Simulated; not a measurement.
# NiTe2 (P-3m1): from the listed cell to zero pressure, part 2 of 4

Where does the pressure of NiTe2 (P-3m1) vanish?

DFT PBE+U (U_eff = 6.2 eV on Ni 3d), scalar-relativistic, plane waves, PAW. The runs add the D3(BJ) dispersion term to the functional named.

### 4 The same volume, run 3

The COD entry's cell or inner coordinates are ideal or old and differ from later refinements, so a difference from it is no clean test against experiment.

The input, input.yaml:

```yaml
crystal:
  lattice:
    - [3.861, 0.0, 0.0]
    - [-1.9305, 3.343724084, 0.0]
    - [0.0, 0.0, 5.297]
  atoms:
    - { symbol: Ni, position: [0.0, 0.0, 0.0], spin: 0.54 }
    - { symbol: Te, position: [0.3333333333, 0.6666666667, 0.25] }
    - { symbol: Te, position: [0.6666666667, 0.3333333333, 0.75] }
basis:
  ecutwfc: 420
  ecutrho_ratio: 4
kpoints:
  mp_grid: { grid: [8, 8, 6] }
hamiltonian:
  xc: pbe
  hubbard: { sites: [{ species: Ni, l: d, u_eff: 6.2 }] }
  dispersion: d3bj
scf:
  occupations: { method: gaussian, width: 0.05 }
  lower_state_search: "off"
output:
  forces: true
  stress: true
  eigenvalues: true
  populations: true
magnetization:
  spin_polarized: true
relax:
  f_tol: 0.04
  max_steps: 40
  cell: { stress_tol: 0.4, fix: [volume] }
checkpoint:
  read: start.run
  write: ck
  compress: false
  write_wavefunctions: false
  write_every: 100000
```

It reads its starting density from start.run, saved by an earlier run on this cell.

On the command line:

```console
$ dft run input.yaml --threads 8 --pin off --max-ram 22528MiB --backend cpu --events-out ev --progress --plain --runs-dir out
```

Log:

```text
Warning: checkpoint.read: spin seed differs: saved a3a5d16c3e81…, current a9124bd327ba…; the loaded state replaces the seed-built initial guess (but the starting_ns of a DFT+U solve that opens without the state's occupation matrices), so the run may converge into the producing seed's basin, or, where the symmetry group that follows from this deck's starting moments and starting_ns does not hold the saved magnetisation, lose that magnetisation at its first build. Where atoms have moved since the state was saved, this difference can also decide whether moments are moved with them. A self-consistent run of this deck without the state starts from its starting moments and, under a DFT+U term, its starting_ns
checkpoint.read: the saved state is not known to keep all of this run's symmetry; the run is made under 4 of its 12 symmetry operations, on 114 k-points of its mesh in the place of 50
Warning: RAYON_NUM_THREADS=8 ignored (pool sized by the plan → 8); use --threads N
Ni: projections on atomic orbitals take those of the free atom [Ne] 3s2 3p6 3d8 4s2, of charge +0.00 (hamiltonian.pseudopotentials.projection_atoms); the dataset's partial waves leave at most 1.6e-6 of an orbital's norm unspanned inside its sphere
Te: projections on atomic orbitals take those of the free atom [Kr] 4d10 5s2 5p4, of charge +0.00 (hamiltonian.pseudopotentials.projection_atoms); the dataset's partial waves leave at most 7.8e-6 of an orbital's norm unspanned inside its sphere
Engine: dft, x86_64-unknown-linux-gnu
Pseudopotentials: kind: paw
Pseudopotential: Ni, paw, valence charge 18, recommended cutoff 420 eV (normal), Ni.paw
Pseudopotential: Te, paw, valence charge 16, recommended cutoff 420 eV (normal), Te.paw
Functional definition: PBE
  parameter kappa = 0.804
  parameter beta = 0.06672455060314922
  exchange = pbe_x(kappa = kappa, mu = beta*pi^2/3)
  correlation = pbe_c(beta = beta)
Crystal: 3 atoms, lattice volume = 68.385 Å³
Basis set: ecut = 420 eV, 1325 PW (Γ), exchange–correlation on 54×54×72 points (8 copies of the dense FFT grid, shifted against one another)
Bands: 31, of which v1, the nominal top of the filled ones, is band 25 counted from 1 (24 counted from 0)
Symmetry: 4 space group operations
k-points: 114 of 384
Non-local potential: Ni, projectors of the file, l = 0: 3, l = 1: 2, l = 2: 3, l = 3: 1
Non-local potential: Te, projectors of the file, l = 0: 2, l = 1: 2, l = 2: 2, l = 3: 2
PAW form: soft (Blöchl's): semilocal exchange-correlation on the pseudo side does not see the compensation charge
PAW one-centre angular grid: Ni, 590 points (default); XC on 64 Gauss nodes
PAW one-centre angular grid: Te, 590 points (default); XC on 64 Gauss nodes
Initial density: read from a saved state, or passed on in memory by an earlier SCF of this step, an earlier step, the calling program or the single point that the run made first
Starting moments: Σ|m| = 0.54 μB on 1 of 3 sites; this step starts from the density that it was given
Initial wavefunctions: pseudopotential atomic-orbital guess
Functional: x = pbe(κ = 0.804, μ = 0.2195149727645171), c = pbe(β = 0.06672455060314922)
iter 1 solved again at ethr=1.37e-7 eV; its pass at ethr=3.10e-3 eV (dr2=6.86e-5 eV) is discarded
SCF iter   1: F=—  HF=-19799.088949 eV  |F-HF|=—  |Δ(HF+E_count)|=         —  Δρ=2.23e-6 (↑1.24e-6 ↓2.23e-6)  dr2=5.72e-9  dr2_m=2.84e-10  M=0.371 μB ∫|m|=0.686 μB  β_m=0.30  ethr=1.37e-7  ⟨swp⟩=3.8  Hψ=48790  notcnv=0
eigensolver tolerance schedule: the retry pair's looser diagonalisation over-reported the residual by 11987.36 of it (diagonalisation noise at 1.13 of the residual, at the tolerance the schedule requests for it); recorded, not acted on — ethr = c·dr2/N_el stays at c = 1.0e-1
preconditioner: auto → Kerker (q_TF=auto, 2.590 Å⁻¹)  [metal: Δε(μ)=0.011 eV  Ē_g=9.507 eV  σ=0.050 eV  W_gap=0.12  n_scr=22 (ndim 8)  ℏωp=21.1 eV  f_vac=0.011  D(μ)=1.30/eV (n_scr^D=2)]
spin=Collinear: Kerker preconditioning applied to the charge; magnetization (m = ρ↑ − ρ↓) channel mixes plain (no charge-response kernel on spin).
SCF iter   2: F=-19799.088949 eV  HF=-19799.088949 eV  |F-HF|=8.04e-10  |Δ(HF+E_count)|=   3.76e-8  Δρ=1.15e-6 (↑9.07e-7 ↓1.15e-6)  dr2=2.67e-9  dr2_m=1.32e-10  M=0.371 μB ∫|m|=0.686 μB  ethr=1.14e-11  ⟨swp⟩=7.1  Hψ=32358  notcnv=0
SCF 1 converged in 2 iterations: F = -19799.088949 eV  dr2 = 2.67e-9
relax step   1: F+E_penalty+E_count = -19799.08894949 eV  Δ(F+E_penalty+E_count) = +0.000e0 eV  max|allowed force component| = 9.065e-2 eV/Å  Δτ_max = 0.0000 Å  P = -1.691 GPa  Ω = 68.385 Å³  fix = [volume]  reactions: volume -1.691 GPa  (2 SCF iters, dr2 threshold 1.00e-7 eV, accepted)
[... 17 lines left out ...]
relax step   2: F+E_penalty+E_count = -19799.09870172 eV  Δ(F+E_penalty+E_count) = -9.752e-3 eV  max|allowed force component| = 4.284e-2 eV/Å  Δτ_max = 0.0233 Å  P = -2.286 GPa  Ω = 68.385 Å³  energy of the carried Pulay correction = -1.109e-17 eV  fix = [volume]  reactions: volume -2.286 GPa  (10 SCF iters, dr2 threshold 3.00e-7 eV, accepted)
[... 13 lines left out ...]
relax step   3: F+E_penalty+E_count = -19799.09879489 eV  Δ(F+E_penalty+E_count) = -9.317e-5 eV  max|allowed force component| = 4.432e-2 eV/Å  Δτ_max = 0.0170 Å  P = -2.595 GPa  Ω = 68.385 Å³  fix = [volume]  reactions: volume -2.595 GPa  (9 SCF iters, dr2 threshold 1.15e-7 eV, accepted)
[... 14 lines left out ...]
relax step   4: F+E_penalty+E_count = -19799.09914444 eV  Δ(F+E_penalty+E_count) = -3.495e-4 eV  max|allowed force component| = 5.540e-4 eV/Å  Δτ_max = 0.0080 Å  P = -2.461 GPa  Ω = 68.385 Å³  fix = [volume]  reactions: volume -2.461 GPa  (9 SCF iters, dr2 threshold 1.23e-7 eV, accepted)
[... 11 lines left out ...]
relax step   5: F+E_penalty+E_count = -19799.09912694 eV  Δ(F+E_penalty+E_count) = +1.750e-5 eV  max|allowed force component| = 5.840e-4 eV/Å  Δτ_max = 0.0000 Å  P = -2.461 GPa  Ω = 68.385 Å³  fix = [volume]  reactions: volume -2.461 GPa  stress off target by 1.07e-3 GPa on what of the cell is left free  SCF on the basis re-selected at this cell (its energy is not comparable with the rows above)  (5 SCF iters)
basis re-selected at this cell: Δ(F+E_penalty+E_count) = +1.750e-5 eV, ΔP = -0.000 GPa vs the last step (what re-selecting the basis moved, of the pressure what is left beyond the Pulay correction that the steps carried, after the strain that the cell walked since its last selection, with what the two solves' SCF thresholds leave and, on support functions, any second-order correction that the steps lacked; it is no measure of the basis error at this ecutwfc). This SCF's stress stands 1.07e-3 GPa from its target on what of the cell is left free (relax.cell.stress_tol is 4.00e-1 GPa) and its largest allowed force component is 5.84e-4 eV/Å (relax.f_tol is 4.00e-2 eV/Å): within both
SCF converged after 5 iterations
an eigenvalue changed by more than its tolerance at an iteration that met the thresholds in force, so the SCF went on 1 time: the last check found none over its tolerance
Magnetization: 0.4412 μB (25.2206 up, 24.7794 down)
Absolute magnetization: 0.8123 μB (∫|ρ↑−ρ↓|, with the PAW one-centre terms)
Spin contamination: 0.1465 ħ² per cell (⟨S²⟩ above its minimum at these occupations)
Per-site moments (μB) at R_I (Å): [(0.5846223588421712, 1.0788409310203968), (-0.03943975058411533, 1.0788409310203968), (-0.039439750584115536, 1.078840931020397)]
Free energy (F): -19799.099127 eV
Harris-Foulkes:  -19799.099127 eV  (|F-HF|=3.60e-9)
Internal energy: -19799.097080 eV  (E = F + TS)
E sigma→0 (E₀):  -19799.098104 eV
Entropy (-TS):   -0.002047 eV (-0.682 meV/atom)
Fermi energy:    12.113307 eV
--- Per-component energies (eV) ---
  E_band       = -824.979611
  E_kinetic    = 647.016459
  E_local      = -6934.686522  (includes V_loc(G=0)·N_el)
  E_nonlocal   = 24.373641
  E_hartree    = 3539.221501
  E_xc         = -333.176806
  E_vxc        = -317.436839  (∫ρ·V_xc dr)
  E_hubbard    = 2.356648  (on-site DFT+U / exact-exchange correction)
  E_vhub       = -23.014464  (the Hubbard potential's part of the band-sum identity)
  E_paw        = -10962.541837  (= ΣΔE_a)
  E_vpaw       = -1299.674343  (= ΣTr[D̂ρ^β])
  E_aug_tail   = 0.000196  (compensation charges beyond the density's cutoff)
  E_ewald      = -5780.200061
  E_disp       = -1.460299  (pairwise vdW)
  E_smearing   = -0.002047  (= −TS)
  E_closure    = 0.000000  (closes the sum)
  Σ components = -19799.099127   (vs F -19799.099127, Δ=0.00e0)
--- Forces (eV/Å), atoms counted from 1 ---
  atom   1  Ni     0.00000000     0.00000000     0.00000000
  atom   2  Te    -0.00001254    -0.00000724    -0.00058401
  atom   3  Te     0.00001254     0.00000724     0.00058401
  max |Σ_I F_I| component: 0.00e0 eV/Å
--- Stress (GPa, compression-positive) ---
       -2.460402      -0.000006      -0.000089
       -0.000006      -2.460396      -0.000051
       -0.000089      -0.000051      -2.461995
  P = ⅓ Tr σ = -2.4609 GPa (-24.609 kbar)
--- Band table (eV; the first three rows and the last of 228) ---
  k-point 0 ↑: bands = ["-90.3956", "-50.8540", "-50.8539", "-50.7725", "-25.0711", "-25.0695", "-25.0695", "-25.0668", "-25.0432", "-25.0432", "-25.0222", "-25.0222", "-25.0216", "-25.0216", "-1.4431", "2.0026", "5.9471", "7.1751", "7.1752", "7.9996", "7.9996", "8.8105", "12.4484", "12.4486", "12.5185", "12.5186", "14.6509", "15.6620", "17.5480", "18.7470", "18.7471"]
[... 3 lines left out ...]
Occupation matrices written to <dir>
--- Relaxed structure (4 steps of the walk, 4 accepted, 1 SCFs on fresh bases) ---
  F+E_penalty+E_count = -19799.09912694 eV   max|allowed force component| = 5.840e-4 eV/Å   (the final SCF, on the basis selected at the relaxed cell)
  cell:  # Å, volume = 68.3849 Å³
    - [3.903373539490731, 1.552920920499472e-5, 3.268054096275949e-5]
    - [-1.9516733210556934, 3.3803973518451467, 4.0284886971414524e-18]
    - [4.483523063456108e-5, 2.588563247604918e-5, 5.182643593908397]
  atoms:
    - { symbol: Ni, position: [8.444007599248292e-23, 1.6888015198501568e-22, -2.183277925840799e-19] }
    - { symbol: Te, position: [0.3333271265204104, 0.666663563260205, 0.25608339952723247] }
    - { symbol: Te, position: [0.6666728734795895, 0.3333364367397947, 0.7439166004727673] }
--- Löwdin populations: 3 sites ---
  site symbol       q [e]    m [muB]
     0     Ni     17.6307     0.5622
     1     Te     16.0412    -0.0566
     2     Te     16.0412    -0.0566
  spilling = 0.005737 (of n_electrons = 50.000000)
```

It took 23 s on 8 threads of Intel Xeon Platinum 8259CL at 2.50GHz (Skylake/Cascade Lake), shared host; peak memory 0.96 GiB.

The steps of the relaxation:

| step | energy from step 1 (meV/atom) | largest force component (eV/Å) | pressure (GPa) | volume (Å³/atom) |
| --- | --- | --- | --- | --- |
| 1 | 0.0 | 0.091 | -1.69 | 22.795 |
| 2 | -3.3 | 0.043 | -2.29 | 22.795 |
| 3 | -3.3 | 0.044 | -2.60 | 22.795 |
| 4 | -3.4 | 0.001 | -2.46 | 22.795 |
| 5 | -3.4 | 0.001 | -2.46 | 22.795 |

Step 1 is the start. Step 5 repeats the geometry before it on a plane-wave basis chosen anew for the final cell, which leaves the energy as it was.

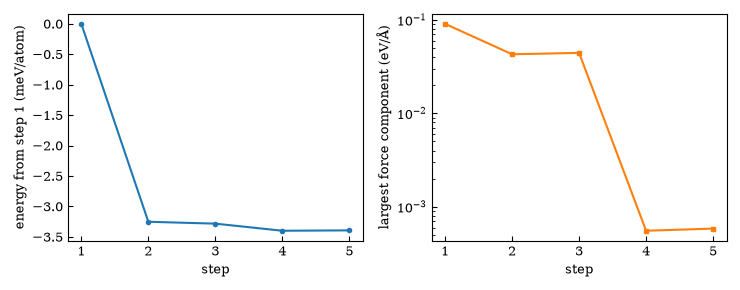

Energy and largest force along the relaxation.

In short: volume 22.795 Å³/atom, pressure -2.46 GPa, a metal on this mesh, moments in the atoms' spheres Ni 0.58 μB.

[end of part 2 of 4]
